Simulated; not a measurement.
# Phonon branches of CdF₂

CdF₂ in the cubic space group Fm3̄m; a = 5.297 Å. The phonons were computed with LDA by linear response on a 4 × 4 × 4 mesh of wavevectors (a plane-wave cutoff of 420 eV and 8 × 8 × 8 k-points).

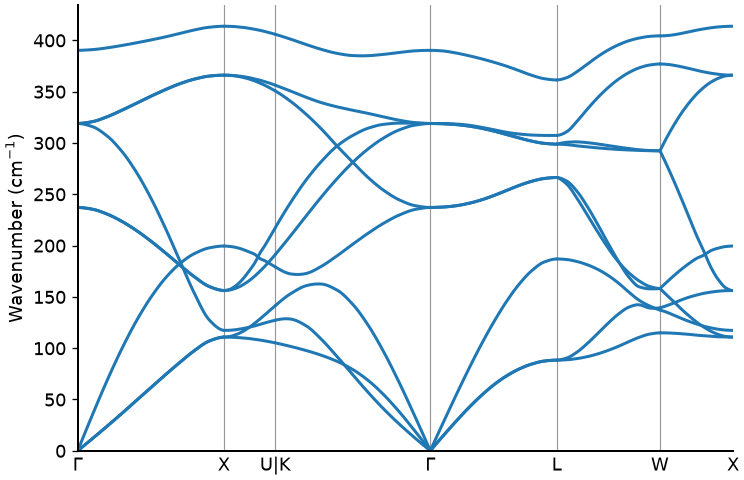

Nine branches are drawn, three for each of the three atoms of the primitive cell. On the lines shown the spectrum ends at 414 cm⁻¹, at X. Along Γ–X, for example, the two lowest branches coincide: they are the transverse acoustic pair, which reaches 111 cm⁻¹ at X. The slopes of the acoustic branches next to Γ give speeds of sound towards X of 1.9 km/s for the two transverse waves and 5.5 km/s for the longitudinal one. Close to Γ the long-range electric field of the longitudinal optical vibrations matters: towards X the highest mode starts at 390 cm⁻¹, while without that field no zone-centre mode would lie above 319 cm⁻¹.

```
point                            frequencies (cm⁻¹)
    Γ             0.0 (3×), 237 (2×), 319 (3×), 390
    X   111 (2×), 117, 156 (2×), 200, 366 (2×), 414
 U, K   105, 127, 141, 179, 191, 218, 351, 356, 406
    L  88.3 (2×), 187, 266 (2×), 299 (2×), 307, 361
    W   115, 137, 139, 158 (2×), 292 (2×), 377, 404
```

Measured cost: 1.8 min on 4 threads of Arm Neoverse V2, shared host (DFPT phonons, LDA, CdF2, 3 atoms, k-mesh 8×8×8, cutoff 420 eV, q-mesh 4×4×4).
